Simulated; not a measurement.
# H_i (bond centre, by O) (0) in a 60-atom cell of RbIO3 (R3m)

Wanted: the geometry of H_i (bond centre, by O) at charge 0 in RbIO3 (R3m), and the states that it brings. We take a cell of 60 host atoms with 1 H put in.

Calculated with an electronic-structure code; plane-wave PAW DFT, PBEsol; relaxation and single points of a defect supercell.

**1. The starting structure**

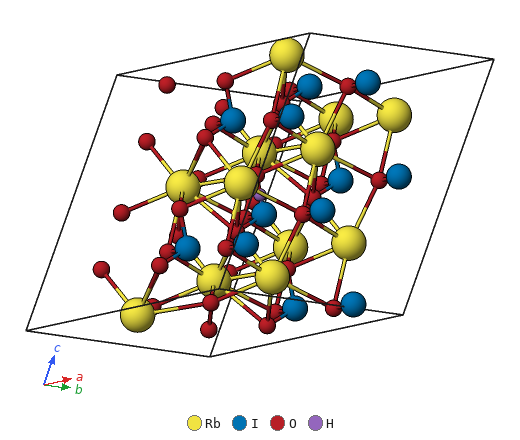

The starting structure, seen from a free direction (rubidium yellow, iodine blue, oxygen red, hydrogen purple). Bonds to atoms that aren't drawn are left out.

The cell holds 61 atoms: 12 Rb, 12 I, 36 O and 1 H. Its edges and angles: a = 10.058 Å, b = 10.058 Å, c = 12.619 Å, α = 71.7°, β = 71.7°, γ = 65.8°. It derives from RbIO3 (space group R3m). Nearest the centre at fractional (0.509, 0.437, 0.318): H61 at 0.00 Å, I11 at 0.91 Å, O23 at 0.93 Å, O14 at 2.17 Å, O29 at 2.17 Å, O30 at 2.81 Å, O17 at 2.81 Å, Rb5 at 3.39 Å.

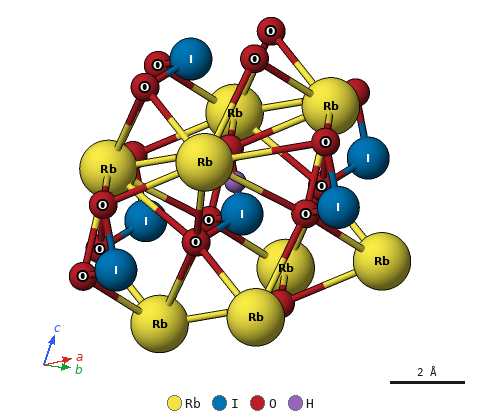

The atoms within 5 Å of the centre.

Screening for the image-charge correction: ε∞ = (4.11, 4.11, 3.51), ε0 = (9.15, 9.15, 7.48), from a response run on this crystal (DFPT, PBEsol) at that run's own cell.

The cell's shortest repeat is 10.1 Å.

The total moment is held at 1 μB.

**2. Relaxing the atoms, PBEsol**

Each atom starts 0.05 Å or so off its site in a random direction. Forces are taken at one point at (¼, ¼, ¼). The electron count is odd, so at least one spin is unpaired; this run locks the moment at 1 μB.

File q0_M1.relax/input.yaml:

```yaml
crystal:
  lattice:
    - [-3.1548727, 5.46439986, 7.83265126]
    - [6.3097454, 5.0e-08, 7.8326513]
    - [6.3097454, 10.92879962, -7.0e-08]
  atoms:
    - { symbol: Rb, position: [0.2571769, 0.2571769, 0.37141155] }
    - { symbol: Rb, position: [0.2571769, 0.59051023, 0.03807822] }
    - { symbol: Rb, position: [0.2571769, 0.92384356, 0.20474488] }
    - { symbol: Rb, position: [0.7571769, 0.09051023, 0.28807822] }
    - { symbol: Rb, position: [0.7571769, 0.42384356, 0.45474488] }
    - { symbol: Rb, position: [0.7571769, 0.7571769, 0.12141155] }
    - { symbol: I, position: [0.00137521, 0.00137521, 0.49931239] }
    - { symbol: I, position: [0.00137521, 0.33470854, 0.16597906] }
    - { symbol: I, position: [0.00137521, 0.66804188, 0.33264573] }
    - { symbol: I, position: [0.50137521, 0.16804188, 0.08264573] }
    - { symbol: I, position: [0.50137521, 0.50137521, 0.24931239] }
    - { symbol: I, position: [0.50137521, 0.83470854, 0.41597906] }
    - { symbol: O, position: [0.29807874, 0.26011985, 0.11045035] }
    - { symbol: O, position: [0.29807874, 0.59345319, 0.27711702] }
    - { symbol: O, position: [0.29807874, 0.92678652, 0.44378368] }
    - { symbol: O, position: [0.79807874, 0.09345319, 0.02711702] }
    - { symbol: O, position: [0.79807874, 0.42678652, 0.19378368] }
    - { symbol: O, position: [0.79807874, 0.76011985, 0.36045035] }
    - { symbol: O, position: [0.01960958, 0.20525569, 0.3045491] }
    - { symbol: O, position: [0.01960958, 0.53858902, 0.47121577] }
    - { symbol: O, position: [0.01960958, 0.87192235, 0.13788244] }
    - { symbol: O, position: [0.51960958, 0.03858902, 0.22121577] }
    - { symbol: O, position: [0.51960958, 0.37192235, 0.38788244] }
    - { symbol: O, position: [0.51960958, 0.70525569, 0.0545491] }
    - { symbol: O, position: [0.01960958, 0.20525569, 0.08301827] }
    - { symbol: O, position: [0.01960958, 0.53858902, 0.24968493] }
    - { symbol: O, position: [0.01960958, 0.87192235, 0.4163516] }
    - { symbol: O, position: [0.51960958, 0.03858902, -0.00031507] }
    - { symbol: O, position: [0.51960958, 0.37192235, 0.1663516] }
    - { symbol: O, position: [0.51960958, 0.70525569, 0.33301827] }
    - { symbol: Rb, position: [0.2571769, 0.2571769, 0.87141155] }
    - { symbol: Rb, position: [0.2571769, 0.59051023, 0.53807822] }
    - { symbol: Rb, position: [0.2571769, 0.92384356, 0.70474488] }
    - { symbol: Rb, position: [0.7571769, 0.09051023, 0.78807822] }
    - { symbol: Rb, position: [0.7571769, 0.42384356, 0.95474488] }
    - { symbol: Rb, position: [0.7571769, 0.7571769, 0.62141155] }
    - { symbol: I, position: [0.00137521, 0.00137521, 0.99931239] }
    - { symbol: I, position: [0.00137521, 0.33470854, 0.66597906] }
    - { symbol: I, position: [0.00137521, 0.66804188, 0.83264573] }
    - { symbol: I, position: [0.50137521, 0.16804188, 0.58264573] }
    - { symbol: I, position: [0.50137521, 0.50137521, 0.74931239] }
    - { symbol: I, position: [0.50137521, 0.83470854, 0.91597906] }
    - { symbol: O, position: [0.29807874, 0.26011985, 0.61045035] }
    - { symbol: O, position: [0.29807874, 0.59345319, 0.77711702] }
    - { symbol: O, position: [0.29807874, 0.92678652, 0.94378368] }
    - { symbol: O, position: [0.79807874, 0.09345319, 0.52711702] }
    - { symbol: O, position: [0.79807874, 0.42678652, 0.69378368] }
    - { symbol: O, position: [0.79807874, 0.76011985, 0.86045035] }
    - { symbol: O, position: [0.01960958, 0.20525569, 0.8045491] }
    - { symbol: O, position: [0.01960958, 0.53858902, 0.97121577] }
    - { symbol: O, position: [0.01960958, 0.87192235, 0.63788244] }
    - { symbol: O, position: [0.51960958, 0.03858902, 0.72121577] }
    - { symbol: O, position: [0.51960958, 0.37192235, 0.88788244] }
    - { symbol: O, position: [0.51960958, 0.70525569, 0.5545491] }
    - { symbol: O, position: [0.01960958, 0.20525569, 0.58301827] }
    - { symbol: O, position: [0.01960958, 0.53858902, 0.74968493] }
    - { symbol: O, position: [0.01960958, 0.87192235, 0.9163516] }
    - { symbol: O, position: [0.51960958, 0.03858902, 0.49968493] }
    - { symbol: O, position: [0.51960958, 0.37192235, 0.6663516] }
    - { symbol: O, position: [0.51960958, 0.70525569, 0.83301827] }
    - { symbol: H, position: [0.509396, 0.436964, 0.317734] }
  host:
    repeats: [1, 1, 2]
    atoms:
      - { symbol: Rb, position: [0.2571769, 0.2571769, 0.7428231] }
      - { symbol: Rb, position: [0.2571769, 0.59051023, 0.07615644] }
      # ... 28 more atoms of the perfect host
basis:
  ecutwfc: 420
  xc_grid: 2
hamiltonian:
  xc: pbesol
kpoints:
  mp_grid: { grid: [1, 1, 1], shift: [0.25, 0.25, 0.25] }
magnetization:
  spin_polarized: true
  initial_magnetization: 1
  spin_locking: { lock_magnetization: hard }
scf:
  occupations: { method: fixed }
  max_iter: 80
output:
  forces: true
  charged_corrections:
    epsilon: [4.11, 4.11, 3.51]
    static_epsilon: [9.15, 9.15, 7.48]
    defect_position: [0.509396, 0.436964, 0.317734]
relax:
  f_tol: 0.02
  max_steps: 80
  random_displacement: { amplitude: 0.05, seed: 8829 }
checkpoint:
  write: "../q0_M1.relax.run"
  compress: false
  write_wavefunctions: true
  write_every: 100000
```

The run is started by

```console
$ dft run input.yaml --threads 4 --pin off --max-ram 7536MiB --backend cpu --events-out ev --progress --plain --runs-dir out
```

Numbers of over 12 decimals in the logs are rounded to 6 here.

The log of the run:

```text
[... repeated set-up lines and file paths are left out, and long positions are rounded to six places ...]
Engine: dft, aarch64-unknown-linux-gnu
Pseudopotentials: kind: paw
Pseudopotential: Rb, paw, valence charge 9, recommended cutoff 420 eV (normal), Rb.paw
Pseudopotential: I, paw, valence charge 17, recommended cutoff 420 eV (normal), I.paw
Pseudopotential: O, paw, valence charge 6, recommended cutoff 420 eV (normal), O.paw
Pseudopotential: H, paw, valence charge 1, recommended cutoff 420 eV (normal), H.paw
Functional definition: PBEsol
  exchange = pbesol_x
  correlation = pbesol_c
Crystal: 61 atoms, lattice volume = 1080.247 Å³
Basis set: ecut = 420 eV, 21113 PW (Γ), exchange–correlation on 144×144×180 points (8 copies of the dense FFT grid, shifted against one another)
Bands: 326, of which v1, the nominal top of the filled ones, is band 265 counted from 1 (264 counted from 0)
Symmetry: 1 space group operations
k-points: 1
Non-local potential: Rb, projectors of the file, l = 0: 3, l = 1: 2, l = 2: 2
Non-local potential: I, projectors of the file, l = 0: 2, l = 1: 2, l = 2: 2, l = 3: 2
Non-local potential: O, projectors of the file, l = 0: 2, l = 1: 2, l = 2: 1
Non-local potential: H, projectors of the file, l = 0: 2, l = 1: 1
PAW form: soft (Blöchl's): semilocal exchange-correlation on the pseudo side does not see the compensation charge
PAW frozen core: Rb, regenerated for the run's functional, and the local potential with it (the file was generated under x = pbe(κ = 0.804, μ = 0.219515), c = pbe(β = 0.066725))
PAW frozen core: I, regenerated for the run's functional, and the local potential with it (the file was generated under x = pbe(κ = 0.804, μ = 0.219515), c = pbe(β = 0.066725))
PAW frozen core: O, regenerated for the run's functional, and the local potential with it (the file was generated under x = pbe(κ = 0.804, μ = 0.219515), c = pbe(β = 0.066725))
PAW one-centre angular grid: Rb, 110 points (default); XC on 64 Gauss nodes
PAW one-centre angular grid: I, 590 points (default); XC on 64 Gauss nodes
PAW one-centre angular grid: O, 110 points (default); XC on 64 Gauss nodes
PAW one-centre angular grid: H, 110 points (default); XC on 64 Gauss nodes
Initial density: superposition of atomic densities (chi_scale 0.1, normalization cell, long waves kept (reshape's long-wave potential 0.05 eV rms))
Starting moments: Σ|m| = 1 μB on 61 of 61 sites
Initial wavefunctions: pseudopotential atomic-orbital guess
Functional: x = pbesol(κ = 0.804, μ = 0.123457), c = pbesol(β = 0.046)
SCF iter   1: F=—  HF=-147977.053342 eV  |F-HF|=—  |Δ(HF+E_count)|=         —  Δρ=3.82e-2 (↑3.81e-2 ↓3.82e-2)  dr2=1.10e2  dr2_m=2.14e-1  M=1.000 μB ∫|m|=1.048 μB  β_m=0.30  ethr=3.10e-3  ⟨swp⟩=5.0  Hψ=2104  notcnv=0  defer=116
preconditioner: auto → Resta (q_TF=auto, 2.422 Å⁻¹)  ε∞=3.7  [insulator: Δε(μ)=0.569 eV  Ē_g=13.104 eV  n_scr=254 (ndim 8)  ℏωp=21.4 eV  f_vac=0.013  ε∞_Penn≈3.7]
spin=Collinear: Resta preconditioning applied to the charge; magnetization (m = ρ↑ − ρ↓) channel mixes plain (no charge-response kernel on spin).
SCF iter   2: F=—  HF=-147953.275782 eV  |F-HF|=—  |Δ(HF+E_count)|=    2.38e1  Δρ=2.48e-2 (↑2.44e-2 ↓2.48e-2)  dr2=4.89e1  dr2_m=9.09e-2  M=1.000 μB ∫|m|=1.035 μB  β_m=0.53  ethr=3.10e-3  ⟨swp⟩=3.5  Hψ=1254  notcnv=0  defer=118
SCF iter   3: F=—  HF=-147933.426733 eV  |F-HF|=—  |Δ(HF+E_count)|=    1.98e1  Δρ=8.08e-3 (↑8.08e-3 ↓8.08e-3)  dr2=5.26e0  dr2_m=6.82e-3  M=1.000 μB ∫|m|=1.049 μB  β_m=0.56  ethr=3.10e-3  ⟨swp⟩=5.5  Hψ=1100  notcnv=0  defer=117
SCF iter   4: F=—  HF=-147931.599852 eV  |F-HF|=—  |Δ(HF+E_count)|=    1.83e0  Δρ=3.61e-3 (↑3.61e-3 ↓3.46e-3)  dr2=6.70e-1  dr2_m=1.72e-3  M=1.000 μB ∫|m|=1.058 μB  β_m=0.77  ethr=9.95e-4  ⟨swp⟩=3.0  Hψ=1038  notcnv=0  defer=119
SCF iter   5: F=—  HF=-147931.553415 eV  |F-HF|=—  |Δ(HF+E_count)|=   4.64e-2  Δρ=3.88e-3 (↑3.88e-3 ↓2.77e-3)  dr2=4.98e-1  dr2_m=1.06e-2  M=1.000 μB ∫|m|=1.069 μB  β_m=0.64  ethr=1.27e-4  ⟨swp⟩=5.5  Hψ=955  notcnv=0  defer=119
SCF iter   6: F=—  HF=-147931.469592 eV  |F-HF|=—  |Δ(HF+E_count)|=   8.38e-2  Δρ=8.34e-4 (↑8.07e-4 ↓8.34e-4)  dr2=3.22e-2  dr2_m=7.97e-5  M=1.000 μB ∫|m|=1.062 μB  β_m=0.66  ethr=9.42e-5  ⟨swp⟩=4.0  Hψ=1110  notcnv=0  defer=119
SCF iter   7: F=—  HF=-147931.465944 eV  |F-HF|=—  |Δ(HF+E_count)|=   3.65e-3  Δρ=2.77e-4 (↑2.77e-4 ↓2.69e-4)  dr2=2.84e-3  dr2_m=7.25e-6  M=1.000 μB ∫|m|=1.063 μB  β_m=0.68  ethr=6.09e-6  ⟨swp⟩=4.0  Hψ=946  notcnv=0  defer=119
SCF iter   8: F=—  HF=-147931.466288 eV  |F-HF|=—  |Δ(HF+E_count)|=   3.45e-4  Δρ=1.95e-4 (↑1.95e-4 ↓1.62e-4)  dr2=1.24e-3  dr2_m=2.07e-5  M=1.000 μB ∫|m|=1.063 μB  β_m=0.62  ethr=5.37e-7  ⟨swp⟩=2.0  Hψ=999  notcnv=0  defer=119
SCF iter   9: F=—  HF=-147931.466311 eV  |F-HF|=—  |Δ(HF+E_count)|=   2.28e-5  Δρ=5.45e-5 (↑5.45e-5 ↓5.22e-5)  dr2=1.00e-4  dr2_m=4.22e-7  M=1.000 μB ∫|m|=1.063 μB  β_m=0.64  ethr=2.35e-7  ⟨swp⟩=2.0  Hψ=913  notcnv=0  defer=119
SCF iter  10: F=—  HF=-147931.466382 eV  |F-HF|=—  |Δ(HF+E_count)|=   7.06e-5  Δρ=2.50e-5 (↑2.50e-5 ↓2.44e-5)  dr2=2.16e-5  dr2_m=1.13e-7  M=1.000 μB ∫|m|=1.063 μB  β_m=0.58  ethr=1.89e-8  ⟨swp⟩=2.0  Hψ=960  notcnv=0  defer=119
SCF iter  11: F=-147931.466392 eV  HF=-147931.466389 eV  |F-HF|=3.03e-6  |Δ(HF+E_count)|=   7.28e-6  Δρ=6.62e-6 (↑6.62e-6 ↓6.60e-6)  dr2=1.79e-6  dr2_m=9.36e-9  M=1.000 μB ∫|m|=1.063 μB  ethr=1.89e-9  ⟨swp⟩=4.0  Hψ=1990  notcnv=0
SCF 1 converged in 11 iterations: F = -147931.466392 eV  dr2 = 1.79e-6
  greatest PAW one-centre occupation: 1.001 electrons in one spin orbital (limit 2), on the I atom at site 10 (counted from 0), in its partial waves of l = 2
relax step   1: F+E_penalty+E_count = -147931.46639194 eV  Δ(F+E_penalty+E_count) = +0.000e0 eV  max|allowed force component| = 1.114e2 eV/Å  Δτ_max = 0.0000 Å  (11 SCF iters, dr2 threshold 1.00e-5 eV, accepted)
[... the SCF cycles and remarks between the steps are left out from here to the last step ...]
relax step   2: F+E_penalty+E_count = -147955.01438180 eV  Δ(F+E_penalty+E_count) = -2.355e1 eV  max|allowed force component| = 2.668e1 eV/Å  Δτ_max = 0.1950 Å  (7 SCF iters, dr2 threshold 1.00e-4 eV, accepted)
relax step   3: F+E_penalty+E_count = -147960.81025386 eV  Δ(F+E_penalty+E_count) = -5.796e0 eV  max|allowed force component| = 1.129e1 eV/Å  Δτ_max = 0.1962 Å  (8 SCF iters, dr2 threshold 1.00e-4 eV, accepted)
relax step   4: F+E_penalty+E_count = -147963.17130095 eV  Δ(F+E_penalty+E_count) = -2.361e0 eV  max|allowed force component| = 3.480e0 eV/Å  Δτ_max = 0.1944 Å  (8 SCF iters, dr2 threshold 1.00e-4 eV, accepted)
[...]
relax step  21: F+E_penalty+E_count = -147964.79152194 eV  Δ(F+E_penalty+E_count) = -1.593e-2 eV  max|allowed force component| = 5.955e-2 eV/Å  Δτ_max = 0.0980 Å  (10 SCF iters, accepted)
relax step  22: F+E_penalty+E_count = -147964.79990790 eV  Δ(F+E_penalty+E_count) = -8.386e-3 eV  max|allowed force component| = 9.743e-2 eV/Å  Δτ_max = 0.1000 Å  (9 SCF iters, dr2 threshold 4.45e-7 eV, accepted)
relax step  23: F+E_penalty+E_count = -147964.80568976 eV  Δ(F+E_penalty+E_count) = -5.782e-3 eV  max|allowed force component| = 2.138e-1 eV/Å  Δτ_max = 0.1441 Å  (8 SCF iters, dr2 threshold 2.18e-6 eV, accepted)
relax step  24: F+E_penalty+E_count = -147964.80967650 eV  Δ(F+E_penalty+E_count) = -3.987e-3 eV  max|allowed force component| = 1.482e-1 eV/Å  Δτ_max = 0.0240 Å  (5 SCF iters, dr2 threshold 4.57e-5 eV, accepted)
relax step  25: F+E_penalty+E_count = -147964.81385977 eV  Δ(F+E_penalty+E_count) = -4.183e-3 eV  max|allowed force component| = 7.402e-2 eV/Å  Δτ_max = 0.0581 Å  (7 SCF iters, dr2 threshold 1.06e-5 eV, accepted)
relax step  26: F+E_penalty+E_count = -147964.81643680 eV  Δ(F+E_penalty+E_count) = -2.577e-3 eV  max|allowed force component| = 1.016e-1 eV/Å  Δτ_max = 0.0860 Å  (9 SCF iters, dr2 threshold 1.37e-6 eV, accepted)
relax step  27: F+E_penalty+E_count = -147964.81784688 eV  Δ(F+E_penalty+E_count) = -1.410e-3 eV  max|allowed force component| = 5.641e-2 eV/Å  Δτ_max = 0.0152 Å  (7 SCF iters, dr2 threshold 2.57e-6 eV, accepted)
relax step  28: F+E_penalty+E_count = -147964.81854743 eV  Δ(F+E_penalty+E_count) = -7.005e-4 eV  max|allowed force component| = 2.993e-2 eV/Å  Δτ_max = 0.0137 Å  (7 SCF iters, dr2 threshold 9.81e-7 eV, accepted)
relax step  29: F+E_penalty+E_count = -147964.81880590 eV  Δ(F+E_penalty+E_count) = -2.585e-4 eV  max|allowed force component| = 2.134e-2 eV/Å  Δτ_max = 0.0089 Å  (8 SCF iters, accepted)
SCF iter   1: F=—  HF=-147964.819640 eV  |F-HF|=—  |Δ(HF+E_count)|=         —  Δρ=2.43e-4 (↑2.33e-4 ↓2.43e-4)  dr2=1.06e-3  dr2_m=2.19e-5  M=1.000 μB ∫|m|=1.080 μB  β_m=0.30  ethr=2.12e-6  ⟨swp⟩=5.0  Hψ=1319  notcnv=0  defer=119
SCF iter   2: F=—  HF=-147964.819521 eV  |F-HF|=—  |Δ(HF+E_count)|=   1.20e-4  Δρ=1.68e-4 (↑1.62e-4 ↓1.68e-4)  dr2=4.46e-4  dr2_m=1.18e-5  M=1.000 μB ∫|m|=1.080 μB  β_m=0.55  ethr=2.01e-7  ⟨swp⟩=2.0  Hψ=887  notcnv=0  defer=119
SCF iter   3: F=—  HF=-147964.819464 eV  |F-HF|=—  |Δ(HF+E_count)|=   5.62e-5  Δρ=5.95e-5 (↑5.73e-5 ↓5.95e-5)  dr2=1.26e-4  dr2_m=9.62e-7  M=1.000 μB ∫|m|=1.080 μB  β_m=0.50  ethr=8.44e-8  ⟨swp⟩=2.0  Hψ=899  notcnv=0  defer=119
SCF iter   4: F=—  HF=-147964.819435 eV  |F-HF|=—  |Δ(HF+E_count)|=   2.89e-5  Δρ=1.34e-5 (↑1.27e-5 ↓1.34e-5)  dr2=5.56e-6  dr2_m=8.05e-8  M=1.000 μB ∫|m|=1.080 μB  β_m=0.63  ethr=2.39e-8  ⟨swp⟩=2.0  Hψ=858  notcnv=0  defer=119
SCF iter   5: F=—  HF=-147964.818832 eV  |F-HF|=—  |Δ(HF+E_count)|=   6.03e-4  Δρ=6.85e-6 (↑6.59e-6 ↓6.85e-6)  dr2=1.92e-6  dr2_m=1.14e-8  M=1.000 μB ∫|m|=1.080 μB  β_m=0.63  ethr=1.05e-9  ⟨swp⟩=2.0  Hψ=939  notcnv=0  defer=119
SCF iter   6: F=—  HF=-147964.818832 eV  |F-HF|=—  |Δ(HF+E_count)|=   9.42e-8  Δρ=3.79e-6 (↑3.41e-6 ↓3.79e-6)  dr2=5.42e-7  dr2_m=2.53e-9  M=1.000 μB ∫|m|=1.080 μB  β_m=0.58  ethr=3.64e-10  ⟨swp⟩=2.0  Hψ=901  notcnv=0  defer=119
SCF iter   7: F=-147964.818832 eV  HF=-147964.818832 eV  |F-HF|=1.50e-8  |Δ(HF+E_count)|=   9.02e-9  Δρ=1.36e-6 (↑1.28e-6 ↓1.36e-6)  dr2=6.20e-8  dr2_m=5.29e-10  M=1.000 μB ∫|m|=1.080 μB  ethr=1.89e-11  ⟨swp⟩=3.0  Hψ=2074  notcnv=0
SCF 30 converged in 7 iterations: F = -147964.818832 eV  dr2 = 6.20e-8
relax step  30: F+E_penalty+E_count = -147964.81883244 eV  Δ(F+E_penalty+E_count) = -2.654e-5 eV  max|allowed force component| = 1.114e-2 eV/Å  Δτ_max = 0.0077 Å  (7 SCF iters, accepted)
NSCF: frozen V_eff on 1 k-points
the band table was solved once a step of the walk had ended and its energy, with any forces and stress, was formed, with the checks that follow a solve (3017 applications of the Hamiltonian). They found nothing against the state; [...]
SCF converged after 7 iterations
Stability checked in part: among states of this total moment the steps that led to this state did not find it unstable. No probe was made; neither looks for a lower state of another moment (fixed_total_moment; see scf.lower_state_search)
Magnetization: 1.0000 μB (265.0000 up, 264.0000 down)
Absolute magnetization: 1.0824 μB (∫|ρ↑−ρ↓|, with the PAW one-centre terms)
Spin contamination: 0.0016 ħ² per cell (⟨S²⟩ above its minimum at these occupations)
Per-site moments (μB) at R_I (Å): [(0.000316929, 1.155508), (0.000220936, 1.231556), (0.000870579, 1.240270), [... 58 left out ...]
Free energy (F): -147964.818832 eV
Harris-Foulkes:  -147964.818832 eV  (|F-HF|=1.50e-8)
Internal energy: -147964.818832 eV  (E = F + TS)
E sigma→0 (E₀):  -147964.818832 eV
Fermi energy:    7.010492 (↑ 7.010492, ↓ 5.588398) eV
--- Per-component energies (eV) ---
  E_band       = -5916.333074
  E_kinetic    = 10906.426588
  E_local      = -46302.946135  (includes V_loc(G=0)·N_el)
  E_nonlocal   = 2759.965903
  E_hartree    = 19990.059714
  E_xc         = -5717.782890
  E_vxc        = -6564.637576  (∫ρ·V_xc dr)
  E_paw        = -93125.054241  (= ΣΔE_a)
  E_vpaw       = -6695.346740  (= ΣTr[D̂ρ^β])
  E_aug_tail   = 0.087761  (compensation charges beyond the density's cutoff)
  E_ewald      = -36483.275652
  E_core_change = 7.700118  (= ΣΔE_core)
  E_smearing   = -0.000000  (= −TS)
  E_closure    = -0.000000  (closes the sum)
  Σ components = -147964.818832   (vs F -147964.818832, Δ=0.00e0)
--- Forces (eV/Å), atoms counted from 1 ---
  atom   1  Rb    -0.00161939     0.00306198    -0.00447599
  atom   2  Rb     0.00088033    -0.00061624    -0.00062765
  [... 1 atom left out ...]
  atom   4  Rb     0.00839706     0.00103695     0.00152220
  atom   5  Rb    -0.00122398    -0.00041325    -0.00278631
  [... 5 atoms left out ...]
  atom  11  I     -0.00527825     0.00704809    -0.00463789
  [... 2 atoms left out ...]
  atom  14  O      0.00911652    -0.00320992    -0.00203713
  [... 2 atoms left out ...]
  atom  17  O      0.00240653    -0.00123016    -0.00055098
  [... 5 atoms left out ...]
  atom  23  O      0.00487534     0.00276146     0.00070955
  [... 5 atoms left out ...]
  atom  29  O      0.00158351    -0.00065465     0.00186847
  atom  30  O     -0.00099420     0.00089333    -0.00080991
  [... 1 atom left out ...]
  atom  32  Rb     0.00300988     0.00154967     0.00325930
  [... 28 atoms left out ...]
  atom  61  H     -0.00781889     0.00774812     0.00521871
  max |Σ_I F_I| component: 1.03e-4 eV/Å
--- Band table (eV) ---
  k-point 0 ↑: bands = ["-41.2147", "-41.2126", "-41.1868", "-41.1859", [... 318 left out ...] "14.3993", "14.4296", "14.4581", "14.4873"]
  k-point 0 ↓: bands = ["-41.2145", "-41.2122", "-41.1869", "-41.1860", [... 318 left out ...] "14.4144", "14.4375", "14.4628", "14.5013"]
--- Relaxed structure (30 steps of the walk, 27 accepted, 0 SCFs on fresh bases) ---
  F+E_penalty+E_count = -147964.81883244 eV   max|allowed force component| = 1.114e-2 eV/Å
  atoms:
    - { symbol: Rb, position: [0.251804, 0.254506, 0.367466] }
    - { symbol: Rb, position: [0.257194, 0.595087, 0.028333] }
    [... 1 atom left out ...]
    - { symbol: Rb, position: [0.754200, 0.097304, 0.287405] }
    - { symbol: Rb, position: [0.752402, 0.422841, 0.451284] }
    [... 5 atoms left out ...]
    - { symbol: I, position: [0.492235, 0.525522, 0.232631] }
    [... 2 atoms left out ...]
    - { symbol: O, position: [0.300655, 0.546635, 0.321907] }
    [... 2 atoms left out ...]
    - { symbol: O, position: [0.796264, 0.431832, 0.190014] }
    [... 5 atoms left out ...]
    - { symbol: O, position: [0.525096, 0.327305, 0.416085] }
    [... 5 atoms left out ...]
    - { symbol: O, position: [0.512080, 0.390811, 0.152404] }
    - { symbol: O, position: [0.518782, 0.711389, 0.324166] }
    [... 1 atom left out ...]
    - { symbol: Rb, position: [0.253641, 0.599634, 0.546432] }
    [... 28 atoms left out ...]
    - { symbol: H, position: [0.416977, 0.380223, 0.422743] }
```

Wall time 13 min (4 threads of Arm Neoverse V2, shared host); peak memory 3.8 GiB; 50 min of CPU time.

(Part 1 of 2 ends here.)

[Logs are printed without paths, hosts, clocks, repeated set-up lines and the standing remarks that a program may print on its own settings, such as how far it seeks lower states.]

[Hosts, paths, dates, database ids (printed as entryN), source tags and the programs' standing remarks are cut or masked in the printed files.]

[A defect's name tells the site on which it was built; relaxed atoms can leave that site.]

[For some hosts the program warned that the k-mesh of the response run may be too coarse for force constants and the static dielectric constant; such warnings are not shown here.]
